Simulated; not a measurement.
# Where the states of an Al(110) film live

A film of Al (space group Fm3̄m) with (110) faces, 8 atomic planes thick (a = 4.050 Å and b = 2.864 Å in the plane). Left: states weighed by their share in the top layers of the slab and the vacuum above. Right: by their share in a slice in the middle. Calculated with the PBEsol functional (a plane-wave cutoff of 420 eV and 10 × 14 × 1 k-points). Zero is the Fermi level.

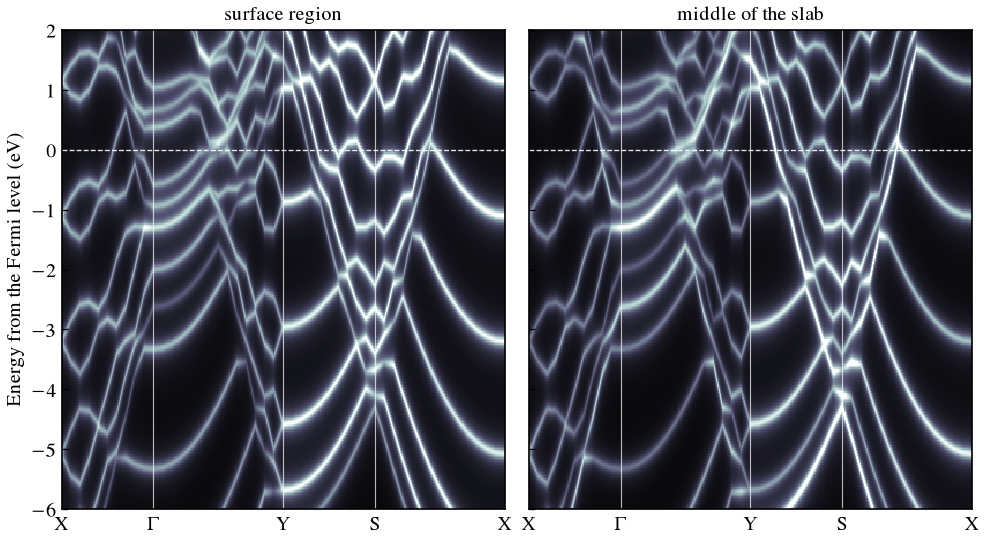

Some levels at the labelled points lean to the surface, such as the one at 1.16 eV at S with 70 % in the outer regions and 15 % in the middle one.

| point | energy (eV) | weight in the two outer regions (%) | weight in the middle region (%) |
| --- | --- | --- | --- |
| S | 1.16 | 70 | 15 |

In a film of 8 planes a surface state's tails reach the middle, and a standing wave with a node there has little weight in it, so the two are hard to tell apart. For comparison, half of all levels shown have more than 57 % of their weight in the outer regions and more than 29 % in the middle one.

Bulk bands come out as bundles of lines, one for each standing wave across the film, where a thick crystal would show a filled area. For this picture levels are drawn 140 meV wide (full width at half height), and joined by number between the computed points, so a crossing can look like a narrow gap; bright means much weight. Each panel has its own colour scale. Spin–orbit coupling is left out.

The run (SCF, states at listed k-points and DOS, PBEsol, Al, 8 atoms, k-mesh 10×14×1, cutoff 420 eV) took 6.7 s on 8 threads of Arm Neoverse V1, shared host.
